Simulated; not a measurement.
**Run report: MgSnSe₂, geometry relaxation (part 1 of 2)**

System: MgSnSe₂ (4 atoms in the cell).
Method: DFT, revPBE, plane waves, PAW, no spin polarisation.

The structure derives from an entry of the Crystallography Open Database. Figures and captions count atoms from 1; the log counts them from 0 in places.

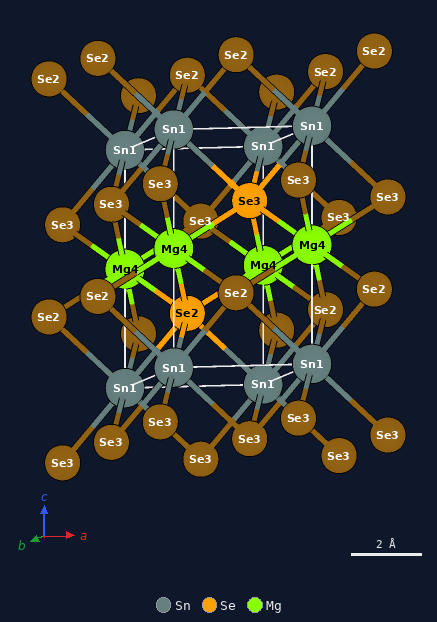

Fig. 1: The input geometry (ball-and-stick view of the cell of the calculation, seen at an oblique angle; neighbours outside the cell are drawn fainter; atoms are numbered from 1 in the order of the input).

### Input file
```yaml
crystal:
  lattice:
    - [4.0313050566, 0.0, 0.0]
    - [-2.0156525283, 3.4912125894, 0.0]
    - [0.0, 0.0, 6.9310967869]
  atoms:
    - { symbol: Sn, position: [0.0, 0.0, 1.0] }
    - { symbol: Se, position: [0.3333333333, 0.6666666667, 0.2802181268] }
    - { symbol: Se, position: [0.6666666667, 0.3333333333, 0.7197818732] }
    - { symbol: Mg, position: [0.0, 0.0, 0.5] }
basis:
  ecutwfc: 500
kpoints:
  mp_grid: { grid: [12, 12, 4] }
hamiltonian:
  xc: revpbe
scf:
  occupations: { method: gaussian, width: 0.02 }
output:
  forces: true
  eigenvalues: true
  stress: true
relax:
  adjacent_minimum: "off"
  f_tol: 0.025
  max_steps: 70
  cell: { stress_tol: 0.12 }
```

Machine: 2 threads of Arm Neoverse V2, 24 GiB of memory available, shared host.

Launch command:
```bash
dft run input.yaml --threads 2 --pin off --max-ram 5120MiB --backend cpu --events-out ev --progress --plain --runs-dir out
```

### Log
```
Engine: dft, aarch64-unknown-linux-gnu
Pseudopotentials: kind: paw
Pseudopotential: Sn, paw, valence charge 14, recommended cutoff 420 eV (normal), Sn.paw
Pseudopotential: Se, paw, valence charge 16, recommended cutoff 420 eV (normal), Se.paw
Pseudopotential: Mg, paw, valence charge 10, recommended cutoff 420 eV (normal), Mg.paw
Functional definition: revPBE
  parameter kappa = 1.245
  parameter beta = 0.06672455060314922
  exchange = pbe_x(kappa = kappa, mu = beta*pi^2/3)
  correlation = pbe_c(beta = beta)
Crystal: 4 atoms, lattice volume = 97.549 Å³
Basis set: ecut = 500 eV, 2515 PW (Γ), exchange–correlation on 60×60×108 points (8 copies of the dense FFT grid, shifted against one another)
Bands: 34, of which v1, the nominal top of the filled ones, is band 28 counted from 1 (27 counted from 0)
Symmetry: 12 space group operations
Space group: P-3m1 (ITA 164), of the structure as read, at distance tolerance 4.6e-5 Å
k-points: 69 of 576
Non-local potential: Sn, projectors of the file, l = 0: 2, l = 1: 2, l = 2: 2, l = 3: 2
Non-local potential: Se, projectors of the file, l = 0: 2, l = 1: 2, l = 2: 3, l = 3: 1
Non-local potential: Mg, projectors of the file, l = 0: 3, l = 1: 2, l = 2: 1
PAW form: soft (Blöchl's): semilocal exchange-correlation on the pseudo side does not see the compensation charge
PAW frozen core: Sn, regenerated for the run's functional, and the local potential with it (the file was generated under x = pbe(κ = 0.804, μ = 0.2195149727645171), c = pbe(β = 0.06672455060314922))
PAW frozen core: Se, regenerated for the run's functional, and the local potential with it (the file was generated under x = pbe(κ = 0.804, μ = 0.2195149727645171), c = pbe(β = 0.06672455060314922))
PAW frozen core: Mg, regenerated for the run's functional, and the local potential with it (the file was generated under x = pbe(κ = 0.804, μ = 0.2195149727645171), c = pbe(β = 0.06672455060314922))
PAW one-centre angular grid: Sn, 590 points (default); XC on 64 Gauss nodes
PAW one-centre angular grid: Se, 590 points (default); XC on 64 Gauss nodes
PAW one-centre angular grid: Mg, 110 points (default); XC on 64 Gauss nodes
Initial density: superposition of atomic densities (neutral atoms: chi_scale 0, normalization atom), corrected by the library's trained network
Initial wavefunctions: pseudopotential atomic-orbital guess
Functional: x = revpbe(κ = 1.245, μ = 0.2195149727645171), c = pbe(β = 0.06672455060314922)
SCF iter   1: F=—  HF=-18905.914595 eV  |F-HF|=—  |Δ(HF+E_count)|=         —  Δρ=2.04e-3  dr2=2.92e-3  ethr=1.77e-3  ⟨swp⟩=6.9  Hψ=9798  notcnv=0
preconditioner: auto → Resta (q_TF=auto, 2.487 Å⁻¹)  ε∞=3.9  [insulator: Δε(μ)=0.346 eV  Ē_g=9.349 eV  σ=0.020 eV  W_gap=1.00  n_scr=22 (ndim 8)  ℏωp=16.0 eV  f_vac=0.015  D(μ)=0.00/eV (n_scr^D=0)  ε∞_Penn≈3.9]
SCF iter   2: F=—  HF=-18905.913132 eV  |F-HF|=—  |Δ(HF+E_count)|=   1.46e-3  Δρ=1.10e-3  dr2=9.54e-4  ethr=5.21e-6  ⟨swp⟩=2.1  Hψ=5136  notcnv=0  defer=117
SCF iter   3: F=—  HF=-18905.913663 eV  |F-HF|=—  |Δ(HF+E_count)|=   5.31e-4  Δρ=4.22e-4  dr2=2.15e-4  ethr=1.70e-6  ⟨swp⟩=2.1  Hψ=2965  notcnv=0  defer=117
SCF iter   4: F=—  HF=-18905.913833 eV  |F-HF|=—  |Δ(HF+E_count)|=   1.70e-4  Δρ=1.04e-4  dr2=1.49e-5  ethr=3.83e-7  ⟨swp⟩=2.7  Hψ=3847  notcnv=0  defer=117
SCF iter   5: F=—  HF=-18905.913843 eV  |F-HF|=—  |Δ(HF+E_count)|=   9.82e-6  Δρ=5.37e-5  dr2=3.67e-6  ethr=2.66e-8  ⟨swp⟩=2.0  Hψ=4089  notcnv=0  defer=117
SCF iter   6: F=—  HF=-18905.913850 eV  |F-HF|=—  |Δ(HF+E_count)|=   6.83e-6  Δρ=1.54e-5  dr2=2.88e-7  ethr=6.55e-9  ⟨swp⟩=2.0  Hψ=2847  notcnv=0  defer=117
SCF iter   7: F=-18905.913851 eV  HF=-18905.913851 eV  |F-HF|=2.48e-8  |Δ(HF+E_count)|=   5.04e-7  Δρ=4.66e-6  dr2=3.94e-8  ethr=1.79e-10  ⟨swp⟩=9.3  Hψ=11267  notcnv=0
SCF 1 converged in 7 iterations: F = -18905.913851 eV  dr2 = 3.94e-8
  greatest PAW one-centre occupation: 1.000 electrons in one spin orbital (limit 2), on the Mg atom at site 3 (counted from 0), in its partial waves of l = 0
relax step   1: F+E_penalty+E_count = -18905.91385065 eV  Δ(F+E_penalty+E_count) = +0.000e0 eV  max|allowed force component| = 2.997e-2 eV/Å  Δτ_max = 0.0000 Å  P = +2.376 GPa  Ω = 97.549 Å³  (7 SCF iters, dr2 threshold 1.00e-7 eV, accepted)
Crystal: 4 atoms, lattice volume = 103.706 Å³
Basis set: ecut = 500 eV, 2635 PW (Γ), exchange–correlation on 60×60×108 points (8 copies of the dense FFT grid, shifted against one another)
Initial density: handed on by an earlier stage of this run
Initial wavefunctions: those handed on with the density
iter 1 solved again at ethr=2.11e-5 eV; its pass at ethr=3.10e-3 eV (dr2=1.18e-2 eV) is discarded
SCF iter   1: F=—  HF=-18905.940817 eV  |F-HF|=—  |Δ(HF+E_count)|=         —  Δρ=2.36e-3  dr2=1.13e-2  ethr=2.11e-5  ⟨swp⟩=2.5  Hψ=12371  notcnv=0
preconditioner: auto → Resta (q_TF=auto, 2.462 Å⁻¹)  ε∞=3.9  [insulator: Δε(μ)=0.434 eV  Ē_g=9.090 eV  σ=0.020 eV  W_gap=1.00  n_scr=22 (ndim 8)  ℏωp=15.5 eV  f_vac=0.036  D(μ)=0.00/eV (n_scr^D=0)  ε∞_Penn≈3.9]
SCF iter   2: F=—  HF=-18905.937792 eV  |F-HF|=—  |Δ(HF+E_count)|=   3.03e-3  Δρ=1.17e-3  dr2=2.48e-3  ethr=2.01e-5  ⟨swp⟩=2.3  Hψ=3172  notcnv=0
SCF iter   3: F=—  HF=-18905.937474 eV  |F-HF|=—  |Δ(HF+E_count)|=   3.18e-4  Δρ=4.00e-4  dr2=2.60e-4  ethr=4.42e-6  ⟨swp⟩=3.0  Hψ=4586  notcnv=0
SCF iter   4: F=—  HF=-18905.937582 eV  |F-HF|=—  |Δ(HF+E_count)|=   1.09e-4  Δρ=1.43e-4  dr2=5.00e-5  ethr=4.65e-7  ⟨swp⟩=2.0  Hψ=4302  notcnv=0
SCF iter   5: F=—  HF=-18905.937588 eV  |F-HF|=—  |Δ(HF+E_count)|=   5.86e-6  Δρ=6.00e-5  dr2=3.67e-6  ethr=8.93e-8  ⟨swp⟩=2.0  Hψ=4209  notcnv=0
SCF iter   6: F=—  HF=-18905.937598 eV  |F-HF|=—  |Δ(HF+E_count)|=   9.79e-6  Δρ=1.88e-5  dr2=5.58e-7  ethr=6.55e-9  ⟨swp⟩=2.0  Hψ=2967  notcnv=0
SCF iter   7: F=-18905.937599 eV  HF=-18905.937599 eV  |F-HF|=6.83e-8  |Δ(HF+E_count)|=   1.37e-6  Δρ=5.24e-6  dr2=3.51e-8  ethr=7.14e-10  ⟨swp⟩=6.8  Hψ=10581  notcnv=0
SCF 2 converged in 7 iterations: F = -18905.937599 eV  dr2 = 3.51e-8
relax step   2: F+E_penalty+E_count = -18905.93759948 eV  Δ(F+E_penalty+E_count) = -2.375e-2 eV  max|allowed force component| = 1.206e-1 eV/Å  Δτ_max = 0.0210 Å  P = -0.860 GPa  Ω = 103.706 Å³  energy of the carried Pulay correction = -1.443e-4 eV  (7 SCF iters, dr2 threshold 4.00e-7 eV, accepted)
Crystal: 4 atoms, lattice volume = 102.066 Å³
Basis set: ecut = 500 eV, 2623 PW (Γ), exchange–correlation on 60×60×108 points (8 copies of the dense FFT grid, shifted against one another)
iter 1 solved again at ethr=2.83e-6 eV; its pass at ethr=3.10e-3 eV (dr2=1.58e-3 eV) is discarded
SCF iter   1: F=—  HF=-18905.945359 eV  |F-HF|=—  |Δ(HF+E_count)|=         —  Δρ=1.22e-3  dr2=1.46e-3  ethr=2.83e-6  ⟨swp⟩=2.3  Hψ=11963  notcnv=0
preconditioner: auto → Resta (q_TF=auto, 2.469 Å⁻¹)  ε∞=3.9  [insulator: Δε(μ)=0.414 eV  Ē_g=9.136 eV  σ=0.020 eV  W_gap=1.00  n_scr=22 (ndim 8)  ℏωp=15.6 eV  f_vac=0.026  D(μ)=0.00/eV (n_scr^D=0)  ε∞_Penn≈3.9]
SCF iter   2: F=—  HF=-18905.944970 eV  |F-HF|=—  |Δ(HF+E_count)|=   3.89e-4  Δρ=5.81e-4  dr2=2.89e-4  ethr=2.61e-6  ⟨swp⟩=2.0  Hψ=3151  notcnv=0
SCF iter   3: F=—  HF=-18905.944930 eV  |F-HF|=—  |Δ(HF+E_count)|=   4.00e-5  Δρ=1.32e-4  dr2=1.93e-5  ethr=5.16e-7  ⟨swp⟩=2.0  Hψ=4578  notcnv=0
SCF iter   4: F=—  HF=-18905.944943 eV  |F-HF|=—  |Δ(HF+E_count)|=   1.39e-5  Δρ=4.03e-5  dr2=3.26e-6  ethr=3.45e-8  ⟨swp⟩=2.0  Hψ=4209  notcnv=0
SCF iter   5: F=—  HF=-18905.944944 eV  |F-HF|=—  |Δ(HF+E_count)|=   4.70e-7  Δρ=1.75e-5  dr2=4.23e-7  ethr=5.82e-9  ⟨swp⟩=2.0  Hψ=4209  notcnv=0
SCF iter   6: F=-18905.944945 eV  HF=-18905.944945 eV  |F-HF|=8.37e-8  |Δ(HF+E_count)|=   7.76e-7  Δρ=6.22e-6  dr2=6.76e-8  ethr=7.14e-10  ⟨swp⟩=6.0  Hψ=9357  notcnv=0
SCF 3 converged in 6 iterations: F = -18905.944945 eV  dr2 = 6.76e-8
relax step   3: F+E_penalty+E_count = -18905.94494474 eV  Δ(F+E_penalty+E_count) = -7.345e-3 eV  max|allowed force component| = 8.550e-3 eV/Å  Δτ_max = 0.0210 Å  P = -0.080 GPa  Ω = 102.066 Å³  energy of the carried Pulay correction = -1.067e-4 eV  (6 SCF iters, dr2 threshold 4.00e-7 eV, accepted)
Initial wavefunctions: pseudopotential atomic-orbital guess (no wavefunctions were taken with the density)
iter 1 solved again at ethr=6.13e-8 eV; its pass at ethr=3.10e-3 eV (dr2=3.43e-5 eV) is discarded
SCF iter   1: F=—  HF=-18905.944614 eV  |F-HF|=—  |Δ(HF+E_count)|=         —  Δρ=1.31e-4  dr2=4.31e-7  ethr=6.13e-8  ⟨swp⟩=4.0  Hψ=16057  notcnv=0
preconditioner: auto → Resta (q_TF=auto, 2.469 Å⁻¹)  ε∞=3.9  [insulator: Δε(μ)=0.429 eV  Ē_g=9.142 eV  σ=0.020 eV  W_gap=1.00  n_scr=22 (ndim 8)  ℏωp=15.6 eV  f_vac=0.028  D(μ)=0.00/eV (n_scr^D=0)  ε∞_Penn≈3.9]
SCF iter   2: F=—  HF=-18905.944947 eV  |F-HF|=—  |Δ(HF+E_count)|=   3.33e-4  Δρ=6.59e-5  dr2=1.06e-7  ethr=7.70e-10  ⟨swp⟩=2.0  Hψ=3253  notcnv=0
SCF iter   3: F=—  HF=-18905.945064 eV  |F-HF|=—  |Δ(HF+E_count)|=   1.17e-4  Δρ=4.28e-6  dr2=7.21e-9  ethr=1.90e-10  ⟨swp⟩=2.0  Hψ=2967  notcnv=0
SCF iter   4: F=—  HF=-18905.945064 eV  |F-HF|=—  |Δ(HF+E_count)|=   3.90e-7  Δρ=1.31e-6  dr2=1.58e-9  ethr=1.29e-11  ⟨swp⟩=2.3  Hψ=4187  notcnv=0
SCF iter   5: F=—  HF=-18905.945064 eV  |F-HF|=—  |Δ(HF+E_count)|=   2.22e-8  Δρ=5.86e-7  dr2=3.34e-10  ethr=2.83e-12  ⟨swp⟩=2.0  Hψ=4209  notcnv=0
SCF iter   6: F=-18905.945064 eV  HF=-18905.945064 eV  |F-HF|=7.28e-12  |Δ(HF+E_count)|=   5.75e-9  Δρ=1.39e-7  dr2=2.45e-11  ethr=1.00e-12  ⟨swp⟩=5.0  Hψ=7884  notcnv=0
SCF 4 converged in 6 iterations: F = -18905.945064 eV  dr2 = 2.45e-11
relax step   4: F+E_penalty+E_count = -18905.94506445 eV  Δ(F+E_penalty+E_count) = -1.197e-4 eV  max|allowed force component| = 8.572e-3 eV/Å  Δτ_max = 0.0000 Å  P = -0.079 GPa  Ω = 102.066 Å³  stress off target by 9.44e-2 GPa  SCF on the basis re-selected at this cell (its energy is not comparable with the rows above)  (6 SCF iters)
```

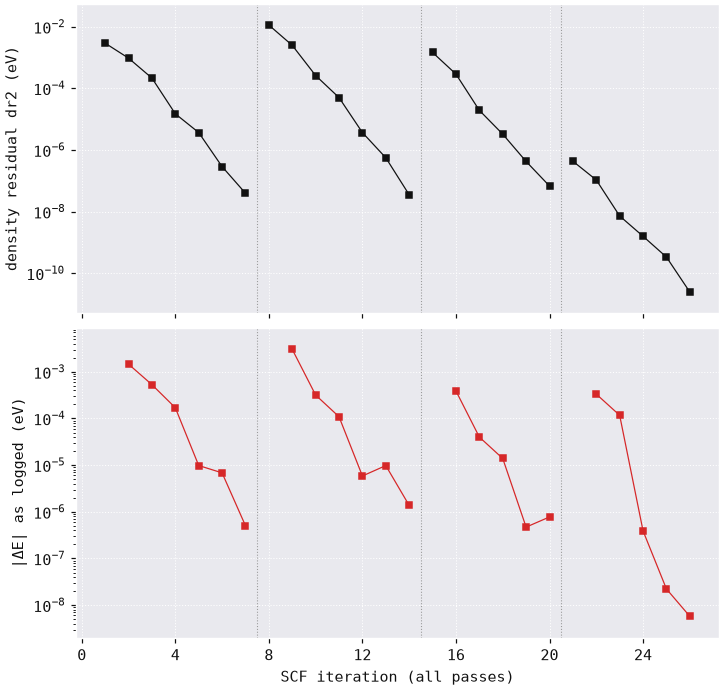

Fig. 2: Convergence of the self-consistent field: density residual dr2 and size of the energy change against the SCF iteration. The dotted lines part the SCF passes of the relaxation: geometry steps, rejected trials and re-solves on a re-selected basis. The passes take 7, 7, 6 and 6 iterations.

The run behind this (4 atoms in its input) took 32 s (wall time) on 2 threads of Arm Neoverse V2. The machine was shared, so the time is rough. The program was a development build.
